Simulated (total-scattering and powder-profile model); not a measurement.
# K₂MnO₄: the same powder, randomly packed and textured

K₂MnO₄, triclinic, space group P1̄ (No. 2); a = 6.120 Å, b = 8.143 Å, c = 10.362 Å, α = 90.0°, β = 93.4° and γ = 90.0° (computed by DFT). The lines were simulated for Cu Kα₁ and Kα₂ radiation, once for crystallites that point in all directions alike and once for a sample with a preferred orientation. Lines that stand closer than their width are drawn as one, and each pattern is scaled to its own strongest.

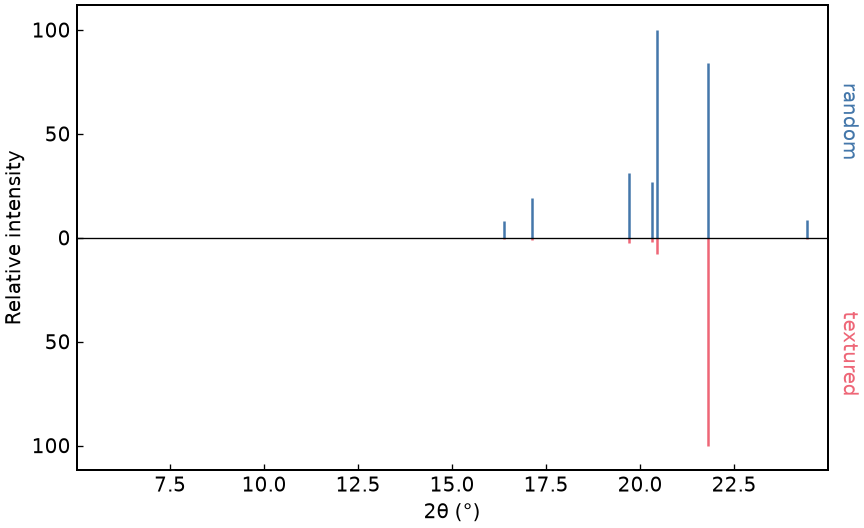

(11̄1) and (111) at 20.4° change most, from 100 % to 8 % of the strongest peak. The texture follows the March–Dollase function with parameter 0.5, under 1: crystallites lie mostly with (010) planes parallel to the sample's surface, as plates do, and reflections of planes near to them gain. All lines stay in place. Only the intensities mislead, for instance when they are used to find atomic positions or phase fractions. The structure is taken as given: this run doesn't tell whether it is the form that the compound takes at room conditions.
